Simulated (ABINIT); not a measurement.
## BaO (Fm-3m): G0W0 in ABINIT against the screening cutoff in the self-energy

Aim: move the screening cutoff in the self-energy of a G0W0 run on BaO (Fm-3m) over a wide range.

Method: PBE and many-body steps on it, plane waves, in ABINIT 10.8.3.

The database entry behind the starting cell differs from later determinations by our own check (about 0.7 % short), so it need not match the best structure at ambient conditions.

## 1. Starting point

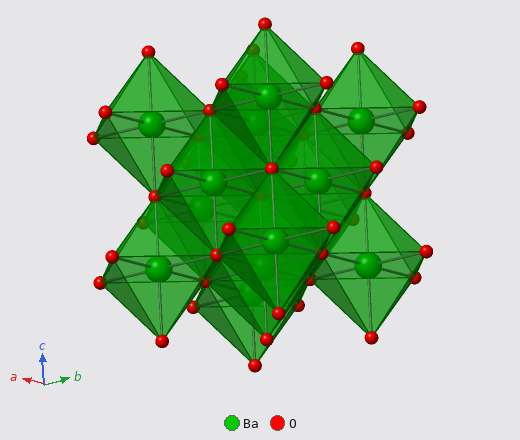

Start, viewed from a free direction; barium green, oxygen red. This picture shows the conventional cell, with its axes. Some periodic images of atoms are drawn too.

The cell and positions come from the Crystallography Open Database and are kept as given unless a step says otherwise. Spin-orbit coupling is left out unless a step names it.

## 2. Screening, 6×6×6 mesh, 275 bands, screening to 272.1 eV

This step: ABINIT 10.8.3; RPA screening on PBE, plane waves, norm-conserving pseudopotentials.

The RPA dielectric matrix is built and inverted for each q.

Contents of run.abi:

```
acell 3*1.0 Angstrom
rprim 
  -0.000000000000 2.750000000000 2.750000000000
  2.750000000000 -0.000000000000 2.750000000000
  2.750000000000 2.750000000000 -0.000000000000
ntypat 2
znucl 56 8
natom 2
typat 1 2
xred 
  0.000000000000 0.000000000000 0.000000000000
  0.500000000000 0.500000000000 0.500000000000
pp_dirpath "pseudos"
pseudos "Ba.upf, O.upf"
ecut 36
ngkpt 6 6 6
nshiftk 1
shiftk 0 0 0
kptopt 1
chksymbreak 0
istwfk *1
occopt 1
irdwfk 1
optdriver 3
nband 275
ecuteps 10
inclvkb 2
awtr 1
symchi 1
indata_prefix "in"
outdata_prefix "out"
tmpdata_prefix "tmp"
```

On the command line:

```sh
$ OMP_NUM_THREADS=1 mpirun -n 8 abinit run.abi > log
```

The log of the run:

```text
.Version 10.8.3 of ABINIT. v10.8.2 released Aug 2026.

 Symmetries : space group Fm -3 m (#225); Bravais cF (face-center cubic)
[... echo of the input left out ...]
== DATASET  1 ==================================================================
-   mpi_nproc: 8, omp_nthreads: 1 (-1 if OMP is not activated)

--- !DatasetInfo
iteration_state: {dtset: 1, }
dimensions: {natom: 2, nkpt: 16, mband: 275, nsppol: 1, nspinor: 1, nspden: 1, mpw: 2914, }
cutoff_energies: {ecut:  36.0, pawecutdg:  -1.0, }
electrons: {nelect:   1.60000000E+01, charge:   0.00000000E+00, occopt:   1.00000000E+00, tsmear:   1.00000000E-02, }

 SCREENING: Calculation of the susceptibility and dielectric matrices

 Based on a program developped by R.W. Godby, V. Olevano, G. Onida, and L. Reining.
 Incorporated in ABINIT by V. Olevano, G.-M. Rignanese, and M. Torrent.
.Using double precision arithmetic ; gwpc =  8

[... cell and pseudopotentials left out ...]
--------------------------------------------------------------------------------

 ==== K-mesh for the wavefunctions ====
 Number of points in the irreducible wedge :    16
[... list of points left out ...]
 Together with 48 symmetry operations and time-reversal symmetry
 yields   216 points in the full Brillouin Zone.

 ==== Q-mesh for the screening function ====
 Number of points in the irreducible wedge :    16
[... list of points left out ...]
 Together with 48 symmetry operations and time-reversal symmetry
 yields   216 points in the full Brillouin Zone.

 setmesh: FFT mesh size selected  =    30x   30x   30
          total number of points  =        27000

 vcoul_init : cutoff-mode = AUXILIARY_FUNCTION
 q-points for optical limit:   1
     1)      0.000010    0.000020    0.000030

- screening: taking advantage of time-reversal symmetry
- Maximum band index for partially occupied states nbvw = 8
- Remaining bands to be divided among processors   nbcw = 267
- Number of bands treated by each node ~33

 Number of electrons calculated from density =   16.0000; Expected =   16.0000
 average of density, n =  0.057003
 r_s =    1.6119
 omega_plasma =   23.0305 [eV]

 calculating chi0 at frequencies [eV] :
  1    0.000000E+00    0.000000E+00
  2    0.000000E+00    2.303049E+01

--------------------------------------------------------------------------------
  q-point number  1        q = ( 0.000000, 0.000000, 0.000000) [r.l.u.]
--------------------------------------------------------------------------------
[... chi0 elements left out ...]
 For q-point:  0.000010 0.000020 0.000030
  dielectric constant =   4.0125
  dielectric constant without local fields =   4.4940

  Average fulfillment of the sum rule on Im[epsilon] for q-point    1 :     96.12  [%]
[... wings left out ...]
  q-point number  2        q = ( 0.166667, 0.000000, 0.000000) [r.l.u.]
--------------------------------------------------------------------------------
[... chi0 elements left out ...]
  Average fulfillment of the sum rule on Im[epsilon] for q-point    2 :    103.18  [%]

 [... 14 further q-points ...]
```

Elapsed: 3.9 min, on 8 MPI ranks of Intel Xeon Platinum 8488C (Sapphire Rapids), shared host; peak memory 3.8 GiB.

This step gave:

| Property | Result |
| --- | --- |
| ε∞ with local fields, on this mesh, along the program's q direction | 4.013 |
| the same without local fields | 4.494 |
| plasma frequency | 23.03 eV |
| plane waves in the screening matrix | 411 |

Local fields lower ε∞ by 11 %.

## 3. 1 Ha

This step: G0W0 on PBE, plane waves, norm-conserving pseudopotentials.

Changes to run.abi since step 2:

```diff
@@ -23,8 +23,17 @@
 irdwfk 1
-optdriver 3
+optdriver 4
 nband 275
-ecuteps 10
-inclvkb 2
-awtr 1
-symchi 1
+gwcalctyp 0
+ecutsigx 36
+symsigma 1
+nkptgw 2
+kptgw 
+  0.5000000000 0.5000000000 0.0000000000
+  0.0000000000 0.0000000000 0.0000000000
+bdgw 
+  6 10
+  6 12
+ecuteps 1
+irdscr 1
+ppmodel 1
 indata_prefix "in"
```

The log of the run:

```text
.Version 10.8.3 of ABINIT. v10.8.2 released Aug 2026.

 Symmetries : space group Fm -3 m (#225); Bravais cF (face-center cubic)
[... echo of the input left out ...]
== DATASET  1 ==================================================================
-   mpi_nproc: 8, omp_nthreads: 1 (-1 if OMP is not activated)

--- !DatasetInfo
iteration_state: {dtset: 1, }
dimensions: {natom: 2, nkpt: 16, mband: 275, nsppol: 1, nspinor: 1, nspden: 1, mpw: 2914, }
cutoff_energies: {ecut:  36.0, pawecutdg:  -1.0, }
electrons: {nelect:   1.60000000E+01, charge:   0.00000000E+00, occopt:   1.00000000E+00, tsmear:   1.00000000E-02, }

 SIGMA: Calculation of the GW corrections

 Based on a program developped by R.W. Godby, V. Olevano, G. Onida, and L. Reining.
 Incorporated in ABINIT by V. Olevano, G.-M. Rignanese, and M. Torrent.
.Using double precision arithmetic ; gwpc =  8

[... cell and pseudopotentials left out ...]
--------------------------------------------------------------------------------

 ==== K-mesh for the wavefunctions ====
 Number of points in the irreducible wedge :    16
[... list of points left out ...]
 Together with 48 symmetry operations and time-reversal symmetry
 yields   216 points in the full Brillouin Zone.

 ==== Q-mesh for screening function ====
 Number of points in the irreducible wedge :    16
[... list of points left out ...]
 Together with 48 symmetry operations and time-reversal symmetry
 yields   216 points in the full Brillouin Zone.

 vcoul_init : cutoff-mode = AUXILIARY_FUNCTION
 q-points for optical limit:   1
     1)      0.000010    0.000020    0.000030
 setmesh: FFT mesh size selected  =    40x   40x   40
          total number of points  =        64000

 Number of electrons calculated from density =   16.0000; Expected =   16.0000
 average of density, n =  0.057003
 r_s =    1.6119
 omega_plasma =   23.0305 [eV]

 === KS Band Gaps ===
  >>>> For spin  1
   Minimum direct gap =   1.9384 [eV], located at k-point      :   0.5000  0.5000  0.0000
   Fundamental gap    =   1.9384 [eV], Top of valence bands at :   0.5000  0.5000  0.0000
                                       Bottom of conduction at :   0.5000  0.5000  0.0000
 SIGMA fundamental parameters:
 PLASMON POLE MODEL  1
 number of plane-waves for SigmaX                 2891
 number of plane-waves for SigmaC and W             15
 number of plane-waves for wavefunctions          2891
 number of bands                                   275
 number of independent spin polarizations            1
 number of spinorial components                      1
 number of k-points in IBZ                          16
 number of q-points in IBZ                          16
 number of symmetry operations                      48
 number of k-points in BZ                          216
 number of q-points in BZ                          216
 number of frequencies for dSigma/dE                 9
 frequency step for dSigma/dE [eV]                0.25
 number of omega for Sigma on real axis              0
 max omega for Sigma on real axis  [eV]           0.00
 zcut for avoiding poles [eV]                     0.10

 EPSILON^-1 parameters (SCR file):
 dimension of the eps^-1 matrix on file            411
 dimension of the eps^-1 matrix used                15
 number of plane-waves for wavefunctions          2891
 number of bands                                   275
 number of q-points in IBZ                          16
 number of frequencies                               2
 number of real frequencies                          1
 number of imag frequencies                          1

 matrix elements of self-energy operator (all in [eV])

 Perturbative Calculation

--- !SelfEnergy_ee
iteration_state: {dtset: 1, }
kpoint     : [   0.500,    0.500,    0.000, ]
spin       : 1
KS_gap     :    1.938
QP_gap     :    3.425
Delta_QP_KS:    1.487
data: !SigmaeeData |
     Band     E0 <VxcDFT>   SigX SigC(E0)      Z dSigC/dE  Sig(E)    E-E0       E
        6   5.561 -18.624 -23.592   3.720   0.814  -0.228 -19.641  -1.017   4.544
        7   5.561 -18.624 -23.592   3.720   0.814  -0.228 -19.641  -1.017   4.544
        8   5.775 -18.633 -23.439   3.613   0.818  -0.222 -19.609  -0.976   4.799
        9   7.713  -8.673  -4.540  -3.534   0.852  -0.173  -8.162   0.511   8.224
       10  11.860 -11.623  -6.729  -3.749   0.849  -0.177 -10.651   0.972  12.831

--- !SelfEnergy_ee
iteration_state: {dtset: 1, }
kpoint     : [   0.000,    0.000,    0.000, ]
spin       : 1
KS_gap     :    4.097
QP_gap     :    5.469
Delta_QP_KS:    1.372
data: !SigmaeeData |
     Band     E0 <VxcDFT>   SigX SigC(E0)      Z dSigC/dE  Sig(E)    E-E0       E
        6   5.336 -18.452 -23.582   3.810   0.811  -0.233 -19.523  -1.072   4.264
[...]
10  10.476  -9.827  -4.987  -3.769   0.849  -0.177  -8.918   0.909  11.385
       11  10.476  -9.827  -4.987  -3.769   0.849  -0.177  -8.918   0.909  11.385
       12  10.476  -9.827  -4.987  -3.769   0.849  -0.177  -8.918   0.909  11.385

== END DATASET(S) ==============================================================
================================================================================

 -outvars: echo values of variables after computation  --------
           etotal      0.0000000000E+00
            nband         275
             nkpt          16
          spgroup         225
 [... the other variables as echoed above ...]

 Calculation completed.
```

Wall time 5.4 s (8 MPI ranks); peak memory 1.7 GiB.

Numbers from this step:

```yaml
g0w0_gap_on_the_points_computed: 3.425 eV
starting_gap_on_the_mesh: 1.938 eV
k_of_the_valence_top: 0.5, 0.5, 0
k_of_the_conduction_bottom: 0.5, 0.5, 0
z_at_the_valence_top: 0.818
z_at_the_conduction_bottom: 0.852
least_direct_g0w0_gap_on_the_computed_points: 3.425 eV
```

## 4. 2 Ha

Changes to run.abi since step 3:

```diff
@@ -35,3 +35,3 @@
   6 12
-ecuteps 1
+ecuteps 2
 irdscr 1
```

The log of the run:

```text
.Version 10.8.3 of ABINIT. v10.8.2 released Aug 2026.

 Symmetries : space group Fm -3 m (#225); Bravais cF (face-center cubic)
[... echo of the input left out ...]
== DATASET  1 ==================================================================
-   mpi_nproc: 8, omp_nthreads: 1 (-1 if OMP is not activated)

--- !DatasetInfo
iteration_state: {dtset: 1, }
dimensions: {natom: 2, nkpt: 16, mband: 275, nsppol: 1, nspinor: 1, nspden: 1, mpw: 2914, }
cutoff_energies: {ecut:  36.0, pawecutdg:  -1.0, }
electrons: {nelect:   1.60000000E+01, charge:   0.00000000E+00, occopt:   1.00000000E+00, tsmear:   1.00000000E-02, }

 SIGMA: Calculation of the GW corrections

 Based on a program developped by R.W. Godby, V. Olevano, G. Onida, and L. Reining.
 Incorporated in ABINIT by V. Olevano, G.-M. Rignanese, and M. Torrent.
.Using double precision arithmetic ; gwpc =  8

[... cell and pseudopotentials left out ...]
--------------------------------------------------------------------------------

 ==== K-mesh for the wavefunctions ====
 Number of points in the irreducible wedge :    16
[... list of points left out ...]
 Together with 48 symmetry operations and time-reversal symmetry
 yields   216 points in the full Brillouin Zone.

 ==== Q-mesh for screening function ====
 Number of points in the irreducible wedge :    16
[... list of points left out ...]
 Together with 48 symmetry operations and time-reversal symmetry
 yields   216 points in the full Brillouin Zone.

 vcoul_init : cutoff-mode = AUXILIARY_FUNCTION
 q-points for optical limit:   1
     1)      0.000010    0.000020    0.000030
 setmesh: FFT mesh size selected  =    40x   40x   40
          total number of points  =        64000

 Number of electrons calculated from density =   16.0000; Expected =   16.0000
[...]
number of omega for Sigma on real axis              0
 max omega for Sigma on real axis  [eV]           0.00
 zcut for avoiding poles [eV]                     0.10

 EPSILON^-1 parameters (SCR file):
 dimension of the eps^-1 matrix on file            411
 dimension of the eps^-1 matrix used                27
 number of plane-waves for wavefunctions          2891
 number of bands                                   275
 number of q-points in IBZ                          16
 number of frequencies                               2
 number of real frequencies                          1
 number of imag frequencies                          1

 matrix elements of self-energy operator (all in [eV])

 Perturbative Calculation

--- !SelfEnergy_ee
iteration_state: {dtset: 1, }
kpoint     : [   0.500,    0.500,    0.000, ]
spin       : 1
KS_gap     :    1.938
QP_gap     :    3.153
Delta_QP_KS:    1.214
data: !SigmaeeData |
     Band     E0 <VxcDFT>   SigX SigC(E0)      Z dSigC/dE  Sig(E)    E-E0       E
        6   5.561 -18.624 -23.592   3.910   0.799  -0.251 -19.469  -0.845   4.716
        7   5.561 -18.624 -23.592   3.910   0.799  -0.251 -19.469  -0.845   4.716
        8   5.775 -18.633 -23.439   3.814   0.803  -0.245 -19.430  -0.796   4.978
[...]
--- !SelfEnergy_ee
iteration_state: {dtset: 1, }
kpoint     : [   0.000,    0.000,    0.000, ]
spin       : 1
KS_gap     :    4.097
QP_gap     :    5.236
Delta_QP_KS:    1.139
data: !SigmaeeData |
     Band     E0 <VxcDFT>   SigX SigC(E0)      Z dSigC/dE  Sig(E)    E-E0       E
[...]
11  10.476  -9.827  -4.987  -3.896   0.846  -0.182  -9.029   0.798  11.274
       12  10.476  -9.827  -4.987  -3.896   0.846  -0.182  -9.029   0.798  11.274

== END DATASET(S) ==============================================================
================================================================================

 -outvars: echo values of variables after computation  --------
           etotal      0.0000000000E+00
            nband         275
             nkpt          16
          spgroup         225
 [... the other variables as echoed above ...]

 Calculation completed.
```

The job ended after 5.7 s (8 MPI ranks; peak memory 1.7 GiB).

Numbers from this step:

| Property | Result |
| --- | --- |
| G0W0 gap on the points computed | 3.153 eV |
| starting gap on the mesh | 1.938 eV |
| k of the valence top | 0.5, 0.5, 0 |
| k of the conduction bottom | 0.5, 0.5, 0 |
| Z at the valence top | 0.803 |
| Z at the conduction bottom | 0.85 |
| least direct G0W0 gap on the computed points | 3.153 eV |

## 5. 3.5 Ha

The self-energy is evaluated for the states that the input lists, and the levels follow from it, in one-shot runs by the linearised quasiparticle equation.

Changes to run.abi since step 4:

```diff
@@ -35,3 +35,3 @@
   6 12
-ecuteps 2
+ecuteps 3.5
 irdscr 1
```

The log of the run:

```text
.Version 10.8.3 of ABINIT. v10.8.2 released Aug 2026.

 Symmetries : space group Fm -3 m (#225); Bravais cF (face-center cubic)
[... echo of the input left out ...]
== DATASET  1 ==================================================================
-   mpi_nproc: 8, omp_nthreads: 1 (-1 if OMP is not activated)

--- !DatasetInfo
iteration_state: {dtset: 1, }
dimensions: {natom: 2, nkpt: 16, mband: 275, nsppol: 1, nspinor: 1, nspden: 1, mpw: 2914, }
cutoff_energies: {ecut:  36.0, pawecutdg:  -1.0, }
[...]
Band     E0 <VxcDFT>   SigX SigC(E0)      Z dSigC/dE  Sig(E)    E-E0       E
[...]
11  10.476  -9.827  -4.987  -4.088   0.842  -0.188  -9.195   0.632  11.108
       12  10.476  -9.827  -4.987  -4.088   0.842  -0.188  -9.195   0.632  11.108

== END DATASET(S) ==============================================================
================================================================================

 -outvars: echo values of variables after computation  --------
           etotal      0.0000000000E+00
            nband         275
             nkpt          16
          spgroup         225
 [... the other variables as echoed above ...]

 Calculation completed.
```

Wall time 8 s (8 MPI ranks); peak memory 2.1 GiB.

This step gave:

```
G0W0 gap on the points computed              : 2.949 eV
starting gap on the mesh                     : 1.938 eV
k of the valence top                         : 0.5, 0.5, 0
k of the conduction bottom                   : 0.5, 0.5, 0
least direct G0W0 gap on the computed points : 2.949 eV
```

The gap on the mesh goes from 1.94 eV to 2.95 eV, a correction of +1.01 eV.

(Part 1 of 2 ends here.)

[Paths, hosts, dates, memory and timing lines, banners, echoed tables and standing remarks are left out of the program output.]

[Logs are printed without paths, hosts, clocks, repeated set-up lines and the standing remarks that a program may print on its own settings, such as how far it seeks lower states.]

[Runs of the session that timed out or met a known fault of the program may be left out.]

[Hosts, paths, dates, database ids (printed as entryN), source tags and the programs' standing remarks are cut or masked in the printed files.]

[G0W0 gaps are taken among the corrected bands and points alone; a level outside them can change the order at an edge.]

[Where the unnamed code stands beside ABINIT at settings called matched, ABINIT's density can come from a denser mesh and the files from another edition; pairs whose starting gaps differed by over 0.03 eV were left out, so agreement reads better than it is.]
